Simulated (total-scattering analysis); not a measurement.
# Aqueous FeCl₂, 0.9 mol/kg: structure factor

The sample is aqueous FeCl₂, 0.9 mol/kg at 300 K, 915 atoms in a periodic box. The method: classical molecular dynamics, divalent ions of Li, Roberts, Chakravorty and Merz (J. Chem. Theory Comput. 9, 2733 (2013)); Joung-Cheatham ions (J. Phys. Chem. B 112, 9020 (2008)); SPC/E water (Berendsen, Grigera and Straatsma, J. Phys. Chem. 91, 6269 (1987)). The density is 1.09 g/cm³. All curves are averages over 12.5 ps.

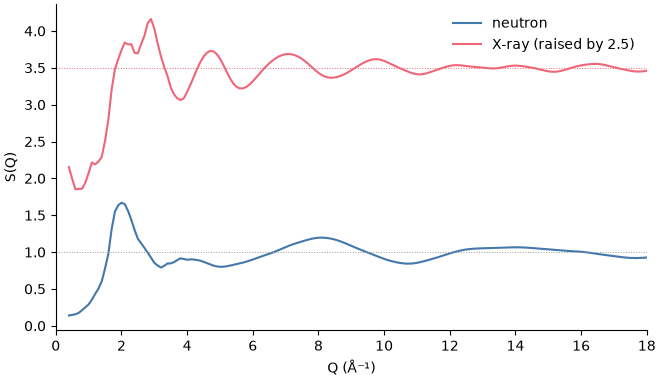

The X-ray curve is highest at Q = 2.88 Å⁻¹ (S ≈ 1.7), the neutron curve at 2.02 Å⁻¹ (S ≈ 1.7). The two differ because they weigh the pairs of atoms differently: O–O counts for 53 % with X-rays (at Q = 0, by the numbers of electrons) and 9 % with neutrons, H–H for 3 % and 46 %. For neutrons all hydrogen is taken as deuterium. The first clear peak of the X-ray curve, at 2.12 Å⁻¹, stands for a repeat length of 2π/Q = 2.96 Å. S(Q) may fall below zero in this (Faber–Ziman) form, because a smooth part from the difference between the atoms, ⟨f²⟩ − ⟨f⟩², is taken off first.

The run (LAMMPS, dynamics of 21800 steps in all, FeH120Cl2O60, 915 atoms) took 71 s on 1 thread of Arm Neoverse V2, shared host.
